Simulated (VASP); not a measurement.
# Density of states of Ca

Calcium (Ca) in the cubic space group Fm3̄m, with a = 5.450 Å. A PBEsol calculation by VASP (9 × 9 × 9 k-points). The curves are smoothed (Gaussian, σ = 0.1 eV). Projections count the spheres around the atoms, so they don't add up to the total; percentages are shares of the projected part. Zero is the Fermi level.

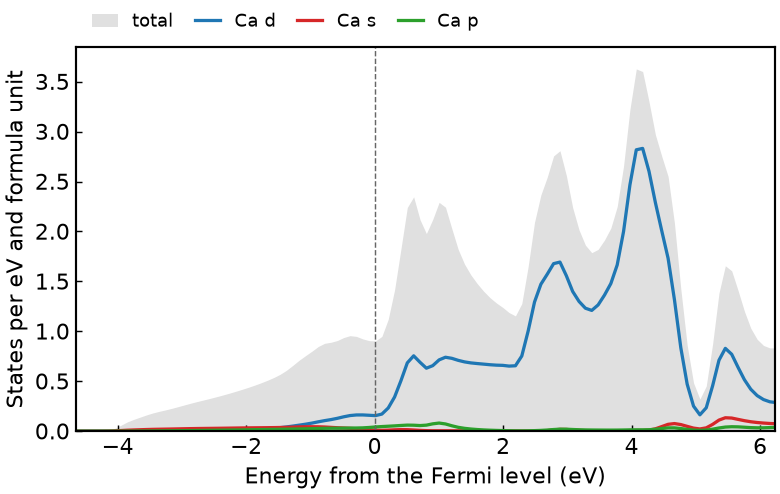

At the Fermi level the density of states is 0.90 states per eV and formula unit. That is read off the smoothed curve; the run's unsmoothed value, 1.2, hangs more on the mesh. From the Fermi level filled states run without a break down to −4.0 eV.

The cell's volume is 7 % below the measured one.

Cost of the run (VASP, SCF and DOS, PBEsol, Ca, 1 atom, k-mesh 9×9×9, cutoff 400 eV): 6.2 s of wall time on 2 MPI ranks of Intel Xeon Platinum 8488C (Sapphire Rapids), shared host.
